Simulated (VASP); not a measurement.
# VSe2: pressure against volume, fitted and tested on a withheld row

System: VSe2, 2 V and 4 Se in the cell, space group C2/m. From the study “VSe2 with PBEsol + U: from relaxation to properties”.

Method: PBEsol, DFT+U (V d 5 eV), spin-polarised from an antiferromagnetic start; plane waves and PAW (V_sv, Se) (VASP 6.6.1). Settings shared by all rows: PAW datasets (V_sv, Se), PAW release PBE 64, 9×9×9 k-mesh, ENCUT 400 eV, ISMEAR 0, SIGMA 0.05 eV, starting moments 1.456 -1.456 0.068 -0.068 -0.068 0.068 μB. Only a few collinear orders were tried, on the cell as listed. Modes at Γ alone can't show that the crystal is stable at other wave vectors. The bonds form layers, and without a dispersion term the spacing between them, and what depends on it, is unreliable. No search among competing phases was made, and a listed structure need not be the one stable at ambient conditions. All values are for a static lattice at zero temperature.

Each row is one run; the cell is scaled evenly and the fractional positions agree within 0.0002.

The table, with one value held back:

```csv
volume (Å³/atom),pressure (GPa)
20,5.84
20.426,3.69
20.851,1.77
21.277,0.03
21.702,-1.53
22.128,?
22.554,-4.19
```

Fit the rows given and predict the pressure at volume = 22.128 Å³/atom.

**Law.** The bulk modulus is B = −dP/d ln V, and it changes with volume, so the pressure is fitted as a parabola in u = ln(V/21.277). In symbols, P = c0 + c1 u + c2 u², with pressure in GPa.

**Fit.** Least squares on 6 rows gives c0 = 0.02748, c1 = -82.7149 and c2 = 178.802.

```csv
volume (Å³/atom),u,computed,fit,computed − fit
20,-0.061894,5.84,5.832,0.008
20.426,-0.040818,3.69,3.702,-0.012
20.851,-0.020225,1.77,1.774,-0.004
21.277,0,0.03,0.027,0.003
21.702,0.019778,-1.53,-1.538,0.008
22.554,0.058286,-4.19,-4.186,-0.004
```

At V = 21.277, where u = 0, the slope gives B = −dP/d ln V = 82.7 GPa. The fit crosses zero pressure at u = 3.3e-4, V = 21.28 Å³/atom.

Shape and fractional positions are held, so this modulus can lie above that of a cell free to relax.

**Prediction.** At volume = 22.128 Å³/atom, u = 0.039217, so the law predicts -2.941 GPa. The computed value is -2.93 GPa, 0.011 above the prediction (0.4 % of it). The row lies between fitted rows, so this is an interpolation. The miss is 1.6 times the rms residual of the fit, 0.007.

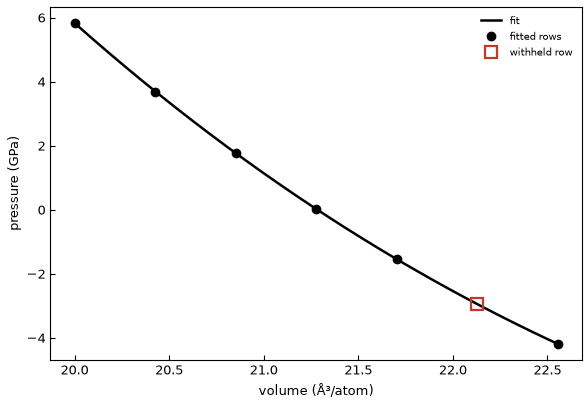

The rows, the fitted law and the withheld row.

Measured cost of this study's runs, whether or not they are used above (VASP, SCF, PBEsol+U, spin-polarised, VSe2, 6 atoms, k-mesh 9×9×9, cutoff 400 eV): 7 runs, 3.3 to 4.2 min each, on 8 MPI ranks of Intel Xeon 6975P-C (Granite Rapids), shared host.

[Lines on the potential files, build, host, timing and source positions are cut from VASP's logs without a mark.]

[Logs are printed without paths, hosts, clocks, repeated set-up lines and the standing remarks that a program may print on its own settings, such as how far it seeks lower states.]

[Hosts, paths, dates, database ids (printed as entryN), source tags and the programs' standing remarks are cut or masked in the printed files.]

[A measured line is paired with the nearest computed mode of its activity, which favours agreement.]

[In band tables of VASP the shares of atoms and orbitals are scaled to a sum of 1 inside the atoms' spheres.]
